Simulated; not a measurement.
# Preparing Cs2S (Pnma) as a host crystal, part 2 of 2

Aim: the runs on the perfect crystal Cs2S (Pnma) that a defect calculation needs first.

Plane-wave PAW DFT, LDA; single point of the host's primitive cell on a dense mesh (the session's first sound run).

So far: Set-up; Primitive cell on a dense mesh; Self-consistent run; Defect free supercell relaxed from its symmetric sites.

**5. Defect free supercell relaxed from displaced atoms**

This step: plane-wave PAW DFT, LDA; relaxation of the defect-free supercell from random displacements, a test of the host's stability.

pristine.rattled/input.yaml

```yaml
crystal:
  lattice:
    - [8.2428210144, 5.1862888707, 0.0]
    - [-8.2428210144, 5.1862888707, 0.0]
    - [0.0, 0.0, 10.1080324961]
  atoms:
    - { symbol: Cs, position: [0.1102738724, 0.6397261276, 0.3248253579] }
    - { symbol: Cs, position: [0.6102738724, 0.1397261276, 0.3248253579] }
    - { symbol: Cs, position: [0.3897261276, 0.8602738724, 0.6751746421] }
    - { symbol: Cs, position: [0.8897261276, 0.3602738724, 0.6751746421] }
    - { symbol: Cs, position: [0.3602738724, 0.3897261276, 0.1751746421] }
    - { symbol: Cs, position: [0.8602738724, 0.8897261276, 0.1751746421] }
    - { symbol: Cs, position: [0.1397261276, 0.1102738724, 0.8248253579] }
    - { symbol: Cs, position: [0.6397261276, 0.6102738724, 0.8248253579] }
    - { symbol: Cs, position: [0.051807722, 0.698192278, 0.9276789096] }
    - { symbol: Cs, position: [0.551807722, 0.198192278, 0.9276789096] }
    - { symbol: Cs, position: [0.448192278, 0.801807722, 0.0723210904] }
    - { symbol: Cs, position: [0.948192278, 0.301807722, 0.0723210904] }
    - { symbol: Cs, position: [0.301807722, 0.448192278, 0.5723210904] }
    - { symbol: Cs, position: [0.801807722, 0.948192278, 0.5723210904] }
    - { symbol: Cs, position: [0.198192278, 0.051807722, 0.4276789096] }
    - { symbol: Cs, position: [0.698192278, 0.551807722, 0.4276789096] }
    - { symbol: S, position: [0.0039446457, 0.7460553543, 0.6123920437] }
    - { symbol: S, position: [0.5039446457, 0.2460553543, 0.6123920437] }
    - { symbol: S, position: [0.4960553543, 0.7539446457, 0.3876079563] }
    - { symbol: S, position: [0.9960553543, 0.2539446457, 0.3876079563] }
    - { symbol: S, position: [0.2539446457, 0.4960553543, 0.8876079563] }
    - { symbol: S, position: [0.7539446457, 0.9960553543, 0.8876079563] }
    - { symbol: S, position: [0.2460553543, 0.0039446457, 0.1123920437] }
    - { symbol: S, position: [0.7460553543, 0.5039446457, 0.1123920437] }
basis:
  ecutwfc: 420
  xc_grid: 2
hamiltonian:
  xc: lda
kpoints:
  mp_grid: { grid: [1, 1, 1] }
scf:
  occupations: { method: fermi_dirac, width: 0.01 }
  max_iter: 80
output:
  forces: true
relax:
  f_tol: 0.01
  max_steps: 120
  random_displacement: { amplitude: 0.08, seed: 57 }
checkpoint:
  write: "../pristine.rattled.run"
  compress: false
  write_wavefunctions: false
  write_every: 100000
```

On the command line:

```bash
dft run input.yaml --threads 4 --pin off --max-ram 7536MiB --backend cpu --events-out ev --progress --plain --runs-dir out
```

Numbers of over 12 decimals in the logs are rounded to 6 here.

Log:

```text
[...]
Crystal: 24 atoms, lattice volume = 864.230 Å³
Basis set: ecut = 420 eV, 16951 PW (Γ), exchange–correlation on 144×144×144 points (8 copies of the dense FFT grid, shifted against one another)
Bands: 120, of which v1, the nominal top of the filled ones, is band 96 counted from 1 (95 counted from 0)
Symmetry: 1 space group operations
k-points: 1
[...]
SCF iter   1: F=—  HF=-95060.344348 eV  |F-HF|=—  |Δ(HF+E_count)|=         —  Δρ=4.00e-3  dr2=1.74e-1  ethr=1.77e-3  ⟨swp⟩=14.0  Hψ=752  notcnv=0
[...]
SCF iter   6: F=-95060.295519 eV  HF=-95060.295519 eV  |F-HF|=5.33e-7  |Δ(HF+E_count)|=   8.40e-8  Δρ=8.94e-6  dr2=1.20e-6  ethr=1.30e-9  ⟨swp⟩=5.0  Hψ=397  notcnv=0
SCF 1 converged in 6 iterations: F = -95060.295519 eV  dr2 = 1.20e-6
[...]
relax step   1: F+E_penalty+E_count = -95060.29551884 eV  Δ(F+E_penalty+E_count) = +0.000e0 eV  max|allowed force component| = 3.049e-1 eV/Å  Δτ_max = 0.0000 Å  (6 SCF iters, dr2 threshold 2.50e-6 eV, accepted)
[...]
relax step   2: F+E_penalty+E_count = -95060.47317922 eV  Δ(F+E_penalty+E_count) = -1.777e-1 eV  max|allowed force component| = 8.926e-2 eV/Å  Δτ_max = 0.1176 Å  (6 SCF iters, dr2 threshold 5.81e-6 eV, accepted)
relax step   3: F+E_penalty+E_count = -95060.50613544 eV  Δ(F+E_penalty+E_count) = -3.296e-2 eV  max|allowed force component| = 1.797e-2 eV/Å  Δτ_max = 0.0786 Å  (6 SCF iters, dr2 threshold 4.98e-7 eV, accepted)
SCF iter   1: F=—  HF=-95060.508848 eV  |F-HF|=—  |Δ(HF+E_count)|=         —  Δρ=4.39e-4  dr2=2.50e-3  ethr=1.23e-5  ⟨swp⟩=5.0  Hψ=325  notcnv=0  defer=19
[...]
SCF iter   6: F=-95060.508220 eV  HF=-95060.508220 eV  |F-HF|=1.31e-10  |Δ(HF+E_count)|=   1.55e-8  Δρ=6.46e-7  dr2=5.44e-9  ethr=5.21e-11  ⟨swp⟩=4.0  Hψ=393  notcnv=0
SCF 4 converged in 6 iterations: F = -95060.508220 eV  dr2 = 5.44e-9
relax step   4: F+E_penalty+E_count = -95060.50821973 eV  Δ(F+E_penalty+E_count) = -2.084e-3 eV  max|allowed force component| = 2.905e-3 eV/Å  Δτ_max = 0.0190 Å  (6 SCF iters, accepted)
SCF converged after 6 iterations
Free energy (F): -95060.508220 eV
[...]
Internal energy: -95060.508220 eV  (E = F + TS)
E sigma→0 (E₀):  -95060.508220 eV
Fermi energy:    6.867903 eV
[...]
--- Forces (eV/Å), atoms counted from 1 ---
  atom   1  Cs     0.00075290     0.00014967    -0.00110683
  atom   2  Cs     0.00129854     0.00013347    -0.00050112
  atom   3  Cs    -0.00109082    -0.00031923     0.00122438
  atom   4  Cs    -0.00158014    -0.00022166     0.00086380
  atom   5  Cs     0.00144288     0.00032748     0.00073190
  atom   6  Cs     0.00167800    -0.00056581     0.00061291
  atom   7  Cs    -0.00131473     0.00034475    -0.00095881
  atom   8  Cs    -0.00125850     0.00093273    -0.00121241
  atom   9  Cs     0.00074808    -0.00011315    -0.00095350
  atom  10  Cs     0.00034257    -0.00017236    -0.00140005
  atom  11  Cs    -0.00052170     0.00024357     0.00073233
  atom  12  Cs     0.00005397     0.00029757     0.00096429
  atom  13  Cs     0.00093166    -0.00047450     0.00149983
  atom  14  Cs    -0.00023256     0.00021745     0.00056826
  atom  15  Cs    -0.00078779     0.00042769    -0.00091810
  atom  16  Cs     0.00003995    -0.00047373     0.00005187
  atom  17  S      0.00172000    -0.00009908    -0.00169071
  atom  18  S      0.00290531    -0.00041012    -0.00213702
  atom  19  S     -0.00170170     0.00012936     0.00074871
  atom  20  S     -0.00281359     0.00017088     0.00188538
  atom  21  S      0.00192259    -0.00052852     0.00175216
  atom  22  S      0.00204256    -0.00000825     0.00182322
  atom  23  S     -0.00254708     0.00022898    -0.00119346
  atom  24  S     -0.00203098    -0.00021739    -0.00138870
  max |Σ_I F_I| component: 1.69e-6 eV/Å
--- Relaxed structure (4 steps of the walk, 4 accepted, 0 SCFs on fresh bases) ---
  F+E_penalty+E_count = -95060.50821973 eV   max|allowed force component| = 2.905e-3 eV/Å
  atoms:
    - { symbol: Cs, position: [0.118278, 0.632553, 0.324228] }
    - { symbol: Cs, position: [0.618520, 0.133308, 0.324837] }
    - { symbol: Cs, position: [0.384306, 0.867895, 0.680716] }
    - { symbol: Cs, position: [0.883787, 0.366868, 0.679824] }
    - { symbol: Cs, position: [0.367693, 0.382308, 0.180465] }
    - { symbol: Cs, position: [0.869081, 0.883650, 0.180109] }
    - { symbol: Cs, position: [0.134468, 0.117663, 0.824459] }
    - { symbol: Cs, position: [0.633418, 0.616900, 0.824619] }
    - { symbol: Cs, position: [0.052559, 0.698390, 0.924235] }
    - { symbol: Cs, position: [0.553156, 0.198626, 0.924574] }
    - { symbol: Cs, position: [0.449995, 0.801632, 0.080600] }
    - { symbol: Cs, position: [0.949036, 0.301949, 0.080205] }
    - { symbol: Cs, position: [0.302334, 0.448987, 0.580366] }
    - { symbol: Cs, position: [0.803384, 0.947977, 0.580454] }
    - { symbol: Cs, position: [0.200053, 0.051215, 0.424484] }
    - { symbol: Cs, position: [0.699102, 0.552426, 0.424265] }
    - { symbol: S, position: [0.004284, 0.746654, 0.606892] }
    - { symbol: S, position: [0.503820, 0.248091, 0.607593] }
    - { symbol: S, position: [0.498122, 0.753691, 0.398116] }
    - { symbol: S, position: [0.998651, 0.252206, 0.397012] }
    - { symbol: S, position: [0.253799, 0.497250, 0.897859] }
    - { symbol: S, position: [0.754189, 0.997387, 0.897261] }
    - { symbol: S, position: [0.248700, 0.002732, 0.107026] }
    - { symbol: S, position: [0.748081, 0.503209, 0.107431] }
```

Elapsed: 5 s, on 4 threads of Intel Xeon Platinum 8488C (Sapphire Rapids), shared host; peak memory 0.75 GiB.

The steps of the relaxation:

| step | energy less that of the first step (eV) | largest force component (eV/Å) |
| --- | --- | --- |
| 1 | 0.0000 | 0.3049 |
| 2 | -0.1777 | 0.0893 |
| 3 | -0.2106 | 0.0180 |
| 4 | -0.2127 | 0.0029 |

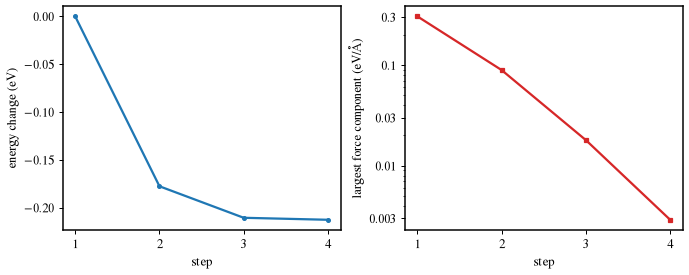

Energy and largest force along the relaxation.

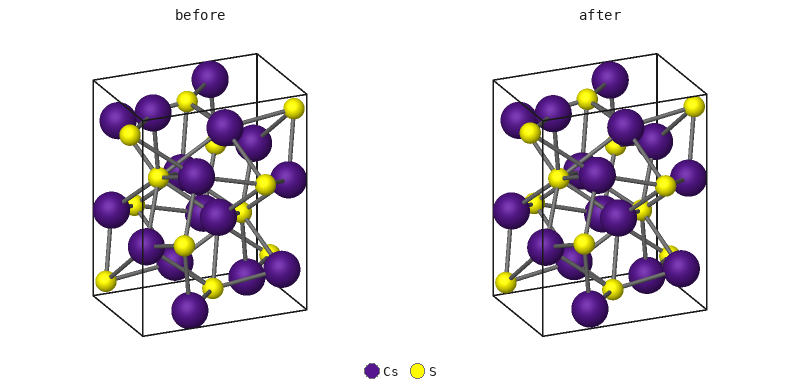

The structure before and after the relaxation, drawn at the same scale.

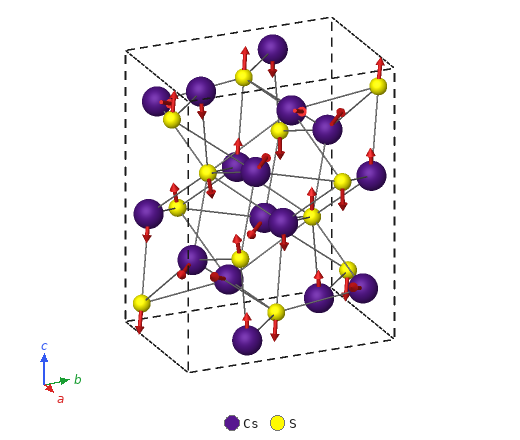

Displacements in the relaxation from the typed sites, exaggerated, the mean shift taken out; the longest in the cell stands for 0.12 Å. Some periodic images of atoms are drawn too.

The atoms that moved most (Å, from the sites as typed, ahead of the random displacement, the mean shift of all atoms taken out):

| atom | dx | dy | dz | length |
| --- | --- | --- | --- | --- |
| Cs3 | -0.116 | 0.004 | 0.032 | 0.121 |
| Cs1 | 0.116 | -0.003 | -0.030 | 0.120 |
| Cs8 | -0.115 | -0.005 | -0.026 | 0.118 |
| Cs5 | 0.114 | -0.007 | 0.029 | 0.118 |
| Cs6 | 0.114 | 0.007 | 0.026 | 0.117 |
| Cs7 | -0.113 | 0.004 | -0.028 | 0.116 |
| Cs2 | 0.112 | 0.002 | -0.024 | 0.115 |
| Cs4 | -0.112 | -0.004 | 0.023 | 0.114 |

The relaxed structure:

```xyz
24
Lattice="8.2428 5.1863 0.0000 -8.2428 5.1863 0.0000 0.0000 0.0000 10.1080" Properties=species:S:1:pos:R:3 pbc="T T T"
Cs   -4.2391    3.8940    3.2773
Cs    3.9995    3.8992    3.2835
Cs   -3.9861    6.4943    6.8807
Cs    4.2609    6.4863    6.8717
Cs   -0.1205    3.8897    1.8241
Cs   -0.1201    9.0902    1.8205
Cs    0.1385    1.3076    8.3337
Cs    0.1362    6.4845    8.3353
Cs   -5.3235    3.8946    9.3422
Cs    2.9223    3.8990    9.3456
Cs   -2.8985    6.4913    0.8147
Cs    5.3338    6.4880    0.8107
Cs   -1.2088    3.8966    5.8664
Cs   -1.1919    9.0831    5.8672
Cs    1.2268    1.3031    4.2907
Cs    1.2090    6.4908    4.2885
S    -6.1192    3.8946    6.1345
S     2.1079    3.8996    6.1416
S    -2.1066    6.4923    4.0242
S     6.1528    6.4873    4.0130
S    -2.0067    3.8952    9.0756
S    -2.0046    9.0842    9.0695
S     2.0275    1.3040    1.0818
S     2.0184    6.4895    1.0859
```

The relaxation ends 8.9 meV an atom lower than the displaced start, with a largest force component of 0.0029 eV/Å.

**6. Results**

```
supercell relaxed in its symmetry less the displaced and relaxed one : 0.000 eV
energy an atom at the zone centre alone less that on the dense mesh  : 0.035 eV
```

Step 4: First to last step the energy falls by 0.063 eV; the largest move, 0.12 Å, is that of Cs8 and 7 other atoms alike. Step 5: The energy fell by 0.213 eV from the randomly displaced start; against the sites as typed, Cs3 ends farthest off, by 0.12 Å, once the mean shift is taken out. The displaced cell ends within 0.01 eV of the symmetric one relaxed in its symmetry, so no lower structure shows in this supercell. All at zero temperature.

[Logs are printed without paths, hosts, clocks, repeated set-up lines and the standing remarks that a program may print on its own settings, such as how far it seeks lower states.]

[Hosts, paths, dates, database ids (printed as entryN), source tags and the programs' standing remarks are cut or masked in the printed files.]

[Runs of the host that timed out are not shown.]

[For some hosts the program warned that the k-mesh of the response run may be too coarse for force constants and the static dielectric constant; such warnings are not always shown.]

[The program warned that the k-mesh of a response run behind this text may be too coarse: force constants, and the static dielectric constant and all else formed from them, are not shown converged.]
